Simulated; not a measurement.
# Light absorbed by a sheet of SnS₂

A sheet of SnS₂, a = 3.784 Å in the plane. Its cell was built from a single layer of GeS₂, with all Ge replaced by Sn. The response was computed with PBE, for independent particles, on a mesh of 16 × 16 × 1 k-points, with Gaussian lines of 0.17 eV full width. The curve is for a free sheet in a vacuum, with light falling on it at a right angle.

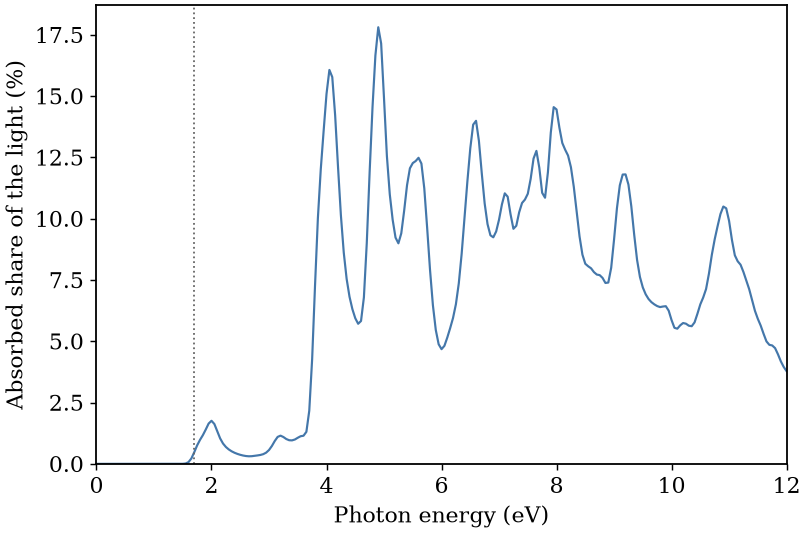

The dotted line marks the smallest vertical gap on the mesh, 1.70 eV. In the range drawn absorption is strongest at 4.9 eV, where the sheet takes up 17.8 % of the light. The first maximum lies at 2.0 eV with 1.8 %. At 3 eV it absorbs 0.6 %.

The attraction between electron and hole, which binds excitons especially strongly in sheets, is left out. Local fields are left out too. The smallest gap of all, 1.43 eV on the mesh, is indirect; the weak absorption that sets in there needs phonons and is missing here. PBE as a rule gives too small a gap, which the missing attraction, strong in sheets, offsets in part. Spin–orbit coupling, sizeable for Sn, isn't included. Whether the sheet is stable in this form isn't tested.

The run (SCF and optical response, PBE, SnS2, 3 atoms, k-mesh 6×6×1, cutoff 420 eV, dense mesh 16×16×1) took 37 s on 4 threads of Arm Neoverse V2, shared host.
